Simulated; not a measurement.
**GaN: geometry relaxation (part 1 of 3)**

- system: GaN (P1, 36 atoms in the cell)
- method: DFT PBEsol, scalar-relativistic, plane waves, PAW, no spin polarisation

The structure derives from a Materials Project entry. It belongs to a series of runs on one base structure; here: the perfect supercell shaken and relaxed. Figures and captions count atoms from 1; the log counts them from 0 in places.

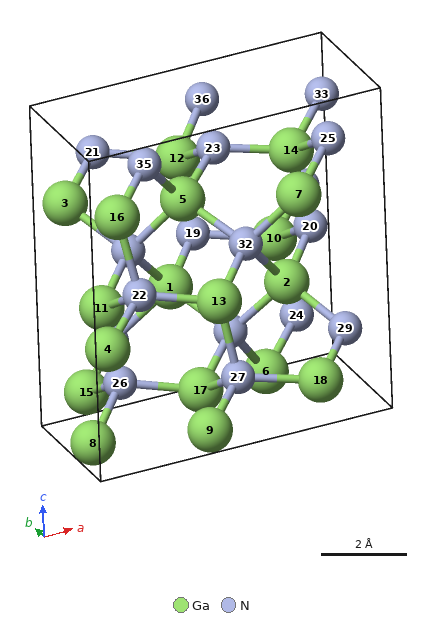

Figure 1. The starting structure (ball-and-stick view of the cell of the calculation, seen slightly off an axis; atoms are numbered from 1 in the order of the input). An atom can appear more than once, as a periodic image. Near neighbours in the periodic cell (some may lie outside the picture): Ga has 4 N at 1.83 to 2.07 Å; N has 4 Ga at 1.83 to 2.07 Å.

The input:
```yaml
crystal:
  lattice:
    - [-4.7742026332, 2.7563871754, 5.1851995025]
    - [0.0, -5.5127743508, 5.1851995025]
    - [4.7742026331, 2.7563871755, 5.1851995025]
  atoms:
    - { symbol: Ga, position: [0.4013669138, 0.7246328296, 0.3908351076] }
    - { symbol: Ga, position: [0.73232323, 0.3865468714, 0.3893520687] }
    - { symbol: Ga, position: [0.055526389, 0.7248243185, 0.7308566155] }
    - { symbol: Ga, position: [0.0534180796, 0.0650775092, 0.3898853072] }
    - { symbol: Ga, position: [0.3889597555, 0.3863383761, 0.7265337889] }
    - { symbol: Ga, position: [0.7154681482, 0.7222405812, 0.0541979644] }
    - { symbol: Ga, position: [0.7191635491, 0.0530569744, 0.7224992046] }
    - { symbol: Ga, position: [0.0543591191, 0.3888160939, 0.0414624751] }
    - { symbol: Ga, position: [0.3893314734, 0.0567254868, 0.0626449921] }
    - { symbol: Ga, position: [0.7704501208, 0.773642563, 0.4491326753] }
    - { symbol: Ga, position: [0.1114532613, 0.4419489596, 0.4405802036] }
    - { symbol: Ga, position: [0.4504758788, 0.766524731, 0.7743201617] }
    - { symbol: Ga, position: [0.4454418629, 0.1020339488, 0.4430922498] }
    - { symbol: Ga, position: [0.7749782852, 0.4428150987, 0.7806066005] }
    - { symbol: Ga, position: [0.1136058175, 0.7746979294, 0.1190124318] }
    - { symbol: Ga, position: [0.1112200138, 0.1089884525, 0.7812534347] }
    - { symbol: Ga, position: [0.4379099917, 0.448474485, 0.1082916402] }
    - { symbol: Ga, position: [0.7809170274, 0.1103358848, 0.1186441905] }
    - { symbol: "N", position: [0.5103191317, 0.8538904803, 0.5096189794] }
    - { symbol: "N", position: [0.8427014581, 0.5061602756, 0.5177435585] }
    - { symbol: "N", position: [0.1797150356, 0.8497904706, 0.8405564138] }
    - { symbol: "N", position: [0.1899284719, 0.1756961336, 0.5088366029] }
    - { symbol: "N", position: [0.5232266935, 0.5067300591, 0.8352684905] }
    - { symbol: "N", position: [0.8516426939, 0.8497302773, 0.1781820756] }
    - { symbol: "N", position: [0.8508259952, 0.1792351838, 0.8458009758] }
    - { symbol: "N", position: [0.1772664939, 0.5083895274, 0.179950619] }
    - { symbol: "N", position: [0.5144751108, 0.1765833659, 0.1778967692] }
    - { symbol: "N", position: [0.5706206449, 0.5698518891, 0.2405056524] }
    - { symbol: "N", position: [0.8959321526, 0.2396512709, 0.231392695] }
    - { symbol: "N", position: [0.2343652618, 0.5747412431, 0.5679803563] }
    - { symbol: "N", position: [0.2310832957, 0.9053805578, 0.2293895569] }
    - { symbol: "N", position: [0.5670897132, 0.2281292227, 0.5732913435] }
    - { symbol: "N", position: [0.9111397433, 0.5721328531, 0.9028903459] }
    - { symbol: "N", position: [0.8979343966, 0.9055408782, 0.5623875792] }
    - { symbol: "N", position: [0.2335210514, 0.2295936382, 0.8973375931] }
    - { symbol: "N", position: [0.5672734169, 0.9002090322, 0.90830125] }
basis:
  ecutwfc: 420
  xc_grid: 2
kpoints:
  mp_grid: { grid: [2, 2, 2], shift: [0.5, 0.5, 0.5] }
hamiltonian:
  xc: pbesol
scf:
  occupations: { method: gaussian, width: 0.02 }
output:
  forces: true
  stress: false
  eigenvalues: true
relax:
  adjacent_minimum: "off"
  f_tol: 0.03
  max_steps: 25
```

Run as:
```bash
dft run input.yaml --threads 8 --pin off --max-ram 16384MiB --backend cpu --events-out ev --progress --plain --runs-dir out
```

Log:
```
Engine: dft, aarch64-unknown-linux-gnu
Pseudopotentials: kind: paw
Pseudopotential: Ga, paw, valence charge 13, recommended cutoff 420 eV (normal), Ga.paw
Pseudopotential: N, paw, valence charge 5, recommended cutoff 420 eV (normal), N.paw
Functional definition: PBEsol
  exchange = pbesol_x
  correlation = pbesol_c
Crystal: 36 atoms, lattice volume = 409.409 Å³
Basis set: ecut = 420 eV, 7985 PW (Γ), exchange–correlation on 108×108×108 points (8 copies of the dense FFT grid, shifted against one another)
Bands: 198, of which v1, the nominal top of the filled ones, is band 162 counted from 1 (161 counted from 0)
Symmetry: 1 space group operations
Space group: P1 (ITA 1), of the structure as read, at distance tolerance 7.4e-5 Å
k-points: 4 of 8 (time reversal used)
Non-local potential: Ga, projectors of the file, l = 0: 2, l = 1: 2, l = 2: 3, l = 3: 1
Non-local potential: N, projectors of the file, l = 0: 2, l = 1: 2, l = 2: 1
PAW form: soft (Blöchl's): semilocal exchange-correlation on the pseudo side does not see the compensation charge
PAW frozen core: Ga, regenerated for the run's functional, and the local potential with it (the file was generated under x = pbe(κ = 0.804, μ = 0.2195149727645171), c = pbe(β = 0.06672455060314922))
PAW frozen core: N, regenerated for the run's functional, and the local potential with it (the file was generated under x = pbe(κ = 0.804, μ = 0.2195149727645171), c = pbe(β = 0.06672455060314922))
PAW one-centre angular grid: Ga, 590 points (default); XC on 64 Gauss nodes
PAW one-centre angular grid: N, 110 points (default); XC on 64 Gauss nodes
Initial density: superposition of atomic densities (neutral atoms: chi_scale 0, normalization atom), corrected by the library's trained network
Initial wavefunctions: pseudopotential atomic-orbital guess
Functional: x = pbesol(κ = 0.804, μ = 0.12345679012345678), c = pbesol(β = 0.046)
SCF iter   1: F=—  HF=-74209.863471 eV  |F-HF|=—  |Δ(HF+E_count)|=         —  Δρ=1.25e-2  dr2=6.23e-1  ethr=1.77e-3  ⟨swp⟩=6.0  Hψ=2915  notcnv=0
preconditioner: auto → Resta (q_TF=auto, 2.624 Å⁻¹)  ε∞=5.0  [insulator: Δε(μ)=2.998 eV  Ē_g=16.472 eV  σ=0.020 eV  W_gap=1.00  n_scr=124 (ndim 8)  ℏωp=33.0 eV  f_vac=0.007  D(μ)=0.00/eV (n_scr^D=0)  ε∞_Penn≈5.0]
SCF iter   2: F=—  HF=-74209.686591 eV  |F-HF|=—  |Δ(HF+E_count)|=   1.77e-1  Δρ=1.90e-3  dr2=1.46e-2  ethr=1.92e-4  ⟨swp⟩=2.0  Hψ=1117  notcnv=0  defer=112
SCF iter   3: F=—  HF=-74209.683894 eV  |F-HF|=—  |Δ(HF+E_count)|=   2.70e-3  Δρ=8.77e-4  dr2=2.50e-3  ethr=4.49e-6  ⟨swp⟩=2.0  Hψ=884  notcnv=0  defer=112
SCF iter   4: F=—  HF=-74209.684146 eV  |F-HF|=—  |Δ(HF+E_count)|=   2.53e-4  Δρ=3.38e-4  dr2=4.67e-4  ethr=7.71e-7  ⟨swp⟩=2.2  Hψ=1277  notcnv=0  defer=112
SCF iter   5: F=—  HF=-74209.683969 eV  |F-HF|=—  |Δ(HF+E_count)|=   1.77e-4  Δρ=1.09e-4  dr2=3.38e-5  ethr=1.44e-7  ⟨swp⟩=2.0  Hψ=1328  notcnv=0  defer=112
SCF iter   6: F=-74209.683987 eV  HF=-74209.683994 eV  |F-HF|=7.17e-6  |Δ(HF+E_count)|=   2.49e-5  Δρ=3.89e-5  dr2=6.11e-6  ethr=6.94e-9  ⟨swp⟩=10.0  Hψ=3769  notcnv=0
SCF 1 converged in 6 iterations: F = -74209.683987 eV  dr2 = 6.11e-6
  greatest PAW one-centre occupation: 0.995 electrons in one spin orbital (limit 2), on the Ga atom at site 12 (counted from 0), in its partial waves of l = 2
relax step   1: F+E_penalty+E_count = -74209.68398677 eV  Δ(F+E_penalty+E_count) = +0.000e0 eV  max|allowed force component| = 2.172e0 eV/Å  Δτ_max = 0.0000 Å  (6 SCF iters, dr2 threshold 2.25e-5 eV, accepted)
Initial density: handed on by an earlier stage of this run
Initial wavefunctions: those handed on with the density
iter 1 solved again at ethr=4.58e-5 eV; its pass at ethr=3.10e-3 eV (dr2=1.48e-1 eV) is discarded
SCF iter   1: F=—  HF=-74210.826940 eV  |F-HF|=—  |Δ(HF+E_count)|=         —  Δρ=9.03e-3  dr2=1.50e-1  ethr=4.58e-5  ⟨swp⟩=2.0  Hψ=2316  notcnv=0  defer=112
preconditioner: auto → Resta (q_TF=auto, 2.624 Å⁻¹)  ε∞=5.0  [insulator: Δε(μ)=3.170 eV  Ē_g=16.526 eV  σ=0.020 eV  W_gap=1.00  n_scr=124 (ndim 8)  ℏωp=33.0 eV  f_vac=0.006  D(μ)=0.00/eV (n_scr^D=0)  ε∞_Penn≈5.0]
SCF iter   2: F=—  HF=-74210.792312 eV  |F-HF|=—  |Δ(HF+E_count)|=   3.46e-2  Δρ=4.40e-3  dr2=3.67e-2  ethr=4.58e-5  ⟨swp⟩=2.0  Hψ=851  notcnv=0  defer=112
SCF iter   3: F=—  HF=-74210.783538 eV  |F-HF|=—  |Δ(HF+E_count)|=   8.77e-3  Δρ=1.32e-3  dr2=6.30e-3  ethr=1.13e-5  ⟨swp⟩=2.0  Hψ=1288  notcnv=0  defer=112
SCF iter   4: F=—  HF=-74210.782414 eV  |F-HF|=—  |Δ(HF+E_count)|=   1.12e-3  Δρ=3.19e-4  dr2=6.33e-4  ethr=1.94e-6  ⟨swp⟩=2.0  Hψ=1382  notcnv=0  defer=112
SCF iter   5: F=—  HF=-74210.782336 eV  |F-HF|=—  |Δ(HF+E_count)|=   7.82e-5  Δρ=1.28e-4  dr2=6.72e-5  ethr=3.09e-8  ⟨swp⟩=9.8  Hψ=3773  notcnv=0
SCF iter   6: F=-74210.782291 eV  HF=-74210.782291 eV  |F-HF|=8.33e-7  |Δ(HF+E_count)|=   4.50e-5  Δρ=4.27e-5  dr2=8.51e-6  ethr=2.08e-8  ⟨swp⟩=6.2  Hψ=3045  notcnv=0
SCF 2 converged in 6 iterations: F = -74210.782291 eV  dr2 = 8.51e-6
relax step   2: F+E_penalty+E_count = -74210.78229138 eV  Δ(F+E_penalty+E_count) = -1.098e0 eV  max|allowed force component| = 1.009e0 eV/Å  Δτ_max = 0.0688 Å  (6 SCF iters, dr2 threshold 1.00e-4 eV, accepted)
SCF iter   1: F=—  HF=-74211.268555 eV  |F-HF|=—  |Δ(HF+E_count)|=         —  Δρ=7.80e-3  dr2=1.30e-1  ethr=3.22e-4  ⟨swp⟩=4.0  Hψ=1886  notcnv=0  defer=112
preconditioner: auto → Resta (q_TF=auto, 2.624 Å⁻¹)  ε∞=5.0  [insulator: Δε(μ)=3.236 eV  Ē_g=16.533 eV  σ=0.020 eV  W_gap=1.00  n_scr=124 (ndim 8)  ℏωp=33.0 eV  f_vac=0.007  D(μ)=0.00/eV (n_scr^D=0)  ε∞_Penn≈5.0]
SCF iter   2: F=—  HF=-74211.236175 eV  |F-HF|=—  |Δ(HF+E_count)|=   3.24e-2  Δρ=3.71e-3  dr2=2.91e-2  ethr=4.03e-5  ⟨swp⟩=3.0  Hψ=1527  notcnv=0  defer=112
SCF iter   3: F=—  HF=-74211.229627 eV  |F-HF|=—  |Δ(HF+E_count)|=   6.55e-3  Δρ=1.01e-3  dr2=3.70e-3  ethr=8.98e-6  ⟨swp⟩=2.0  Hψ=1295  notcnv=0  defer=112
SCF iter   4: F=—  HF=-74211.229228 eV  |F-HF|=—  |Δ(HF+E_count)|=   3.99e-4  Δρ=2.80e-4  dr2=3.52e-4  ethr=1.14e-6  ⟨swp⟩=2.0  Hψ=1327  notcnv=0  defer=112
SCF iter   5: F=-74211.229200 eV  HF=-74211.229250 eV  |F-HF|=5.05e-5  |Δ(HF+E_count)|=   2.28e-5  Δρ=8.64e-5  dr2=3.08e-5  ethr=1.96e-8  ⟨swp⟩=10.0  Hψ=3776  notcnv=0
SCF 3 converged in 5 iterations: F = -74211.229200 eV  dr2 = 3.08e-5
  greatest PAW one-centre occupation: 0.995 electrons in one spin orbital (limit 2), on the Ga atom at site 2 (counted from 0), in its partial waves of l = 2
relax step   3: F+E_penalty+E_count = -74211.22919996 eV  Δ(F+E_penalty+E_count) = -4.469e-1 eV  max|allowed force component| = 2.354e-2 eV/Å  Δτ_max = 0.0593 Å  (5 SCF iters, dr2 threshold 6.36e-5 eV, accepted)
iter 1 solved again at ethr=9.50e-9 eV; its pass at ethr=3.10e-3 eV (dr2=3.08e-5 eV) is discarded
SCF iter   1: F=—  HF=-74211.229418 eV  |F-HF|=—  |Δ(HF+E_count)|=         —  Δρ=8.64e-5  dr2=3.08e-5  ethr=9.50e-9  ⟨swp⟩=1.0  Hψ=1856  notcnv=0
preconditioner: auto → Resta (q_TF=auto, 2.624 Å⁻¹)  ε∞=5.0  [insulator: Δε(μ)=3.237 eV  Ē_g=16.524 eV  σ=0.020 eV  W_gap=1.00  n_scr=124 (ndim 8)  ℏωp=33.0 eV  f_vac=0.007  D(μ)=0.00/eV (n_scr^D=0)  ε∞_Penn≈5.0]
SCF iter   2: F=—  HF=-74211.229234 eV  |F-HF|=—  |Δ(HF+E_count)|=   1.84e-4  Δρ=3.56e-5  dr2=7.27e-6  ethr=9.50e-9  ⟨swp⟩=2.0  Hψ=1324  notcnv=0
SCF iter   3: F=—  HF=-74211.229233 eV  |F-HF|=—  |Δ(HF+E_count)|=   5.73e-7  Δρ=2.37e-5  dr2=3.69e-6  ethr=2.24e-9  ⟨swp⟩=2.0  Hψ=978  notcnv=0
SCF iter   4: F=—  HF=-74211.229234 eV  |F-HF|=—  |Δ(HF+E_count)|=   2.46e-7  Δρ=1.10e-5  dr2=7.18e-7  ethr=1.14e-9  ⟨swp⟩=2.0  Hψ=896  notcnv=0
SCF iter   5: F=-74211.229234 eV  HF=-74211.229234 eV  |F-HF|=1.06e-9  |Δ(HF+E_count)|=   6.96e-8  Δρ=1.98e-6  dr2=2.32e-8  ethr=3.09e-11  ⟨swp⟩=5.0  Hψ=3131  notcnv=0
SCF 4 converged in 5 iterations: F = -74211.229234 eV  dr2 = 2.32e-8
  greatest PAW one-centre occupation: 0.995 electrons in one spin orbital (limit 2), on the Ga atom at site 5 (counted from 0), in its partial waves of l = 2
relax step   4: F+E_penalty+E_count = -74211.22923360 eV  Δ(F+E_penalty+E_count) = -3.364e-5 eV  max|allowed force component| = 2.288e-2 eV/Å  Δτ_max = 0.0000 Å  (5 SCF iters, accepted)
```

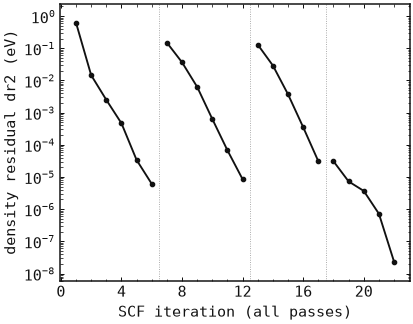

Figure 2. Convergence of the self-consistent field: density residual dr2 against the SCF iteration. The dotted lines part the SCF passes of the relaxation: geometry steps, rejected trials and re-solves on a re-selected basis. The passes take 6, 6, 5 and 5 iterations.

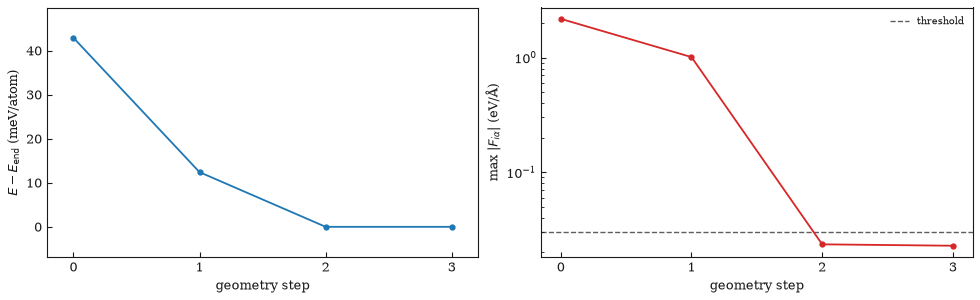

Figure 3. Progress of the relaxation, step by step (the first geometry is step 0 here and step 1 in the log).

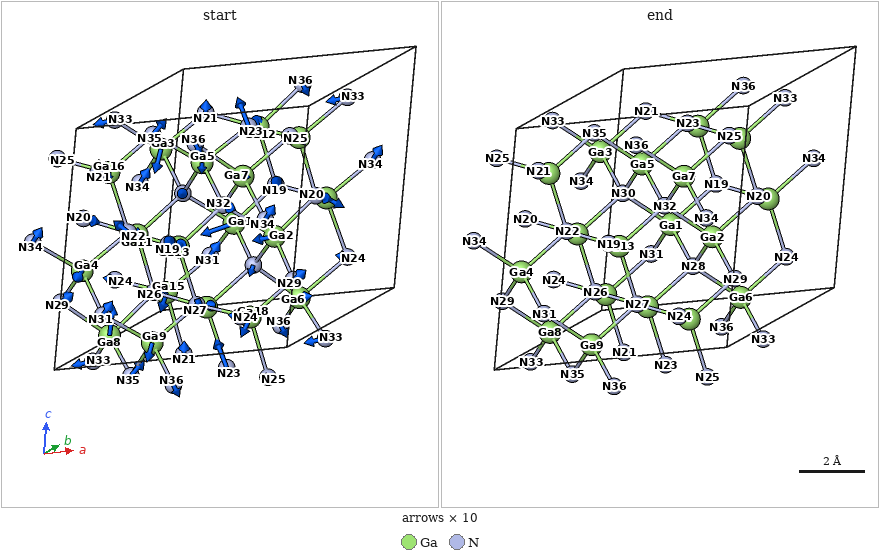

Figure 4. Before (left) and after (right) the relaxation, at one scale (ball-and-stick view of the cell of the calculation, with bonded neighbours outside it, seen slightly off an axis). The blue arrows give the displacements, magnified 10 times. The energy falls by 42.9 meV per atom in 3 geometry steps. The largest force component goes from 2.2 to 0.023 eV/Å. The largest moves, 0.11 Å, are those of Ga1 and N23. By element the largest moves are Ga 0.11 Å, N 0.11 Å. The cell stays as it was. Distances before and after: Ga1–N31 2.065 → 1.946 Å, Ga13–N19 1.833 → 1.945 Å, Ga15–N21 2.052 → 1.946 Å, Ga18–N29 1.854 → 1.951 Å. Among the angles that change: Ga9–N31–Ga15 114.9° → 109.2°, N26–Ga15–N31 114.9° → 109.2°, N30–Ga1–N31 104.0° → 109.7°. The space group (tolerance 0.01 Å) goes from P1 (No. 1) to P6_3mc (No. 186). (Atoms are counted from 1 in the order of the input.)

```
SCF converged after 5 iterations
Free energy (F): -74211.229234 eV
Harris-Foulkes:  -74211.229234 eV  (|F-HF|=1.06e-9)
Internal energy: -74211.229234 eV  (E = F + TS)
E sigma→0 (E₀):  -74211.229234 eV
Fermi energy:    11.083156 eV
--- Per-component energies (eV) ---
  E_band       = -118.379204
  E_kinetic    = 4441.925639
  E_local      = -35077.699370  (includes V_loc(G=0)·N_el)
  E_nonlocal   = 8559.660464
  E_hartree    = 16118.785859
  E_xc         = -2298.671586
  E_vxc        = -2409.895972  (∫ρ·V_xc dr)
  E_paw        = -37368.705604  (= ΣΔE_a)
  E_vpaw       = -7869.938342  (= ΣTr[D̂ρ^β])
  E_aug_tail   = 0.001005  (compensation charges beyond the density's cutoff)
  E_ewald      = -28602.565021
  E_core_change = 16.039380  (= ΣΔE_core)
  E_smearing   = -0.000000  (= −TS)
  E_closure    = 0.000000  (closes the sum)
  Σ components = -74211.229234   (vs F -74211.229234, Δ=0.00e0)
```

Time and hardware: the PBEsol relaxation behind this (36 atoms in its input) took 42 s of wall time on 8 threads of Arm Neoverse V1, with a peak memory of 1.7 GiB. The host was shared, and the program was a development build.
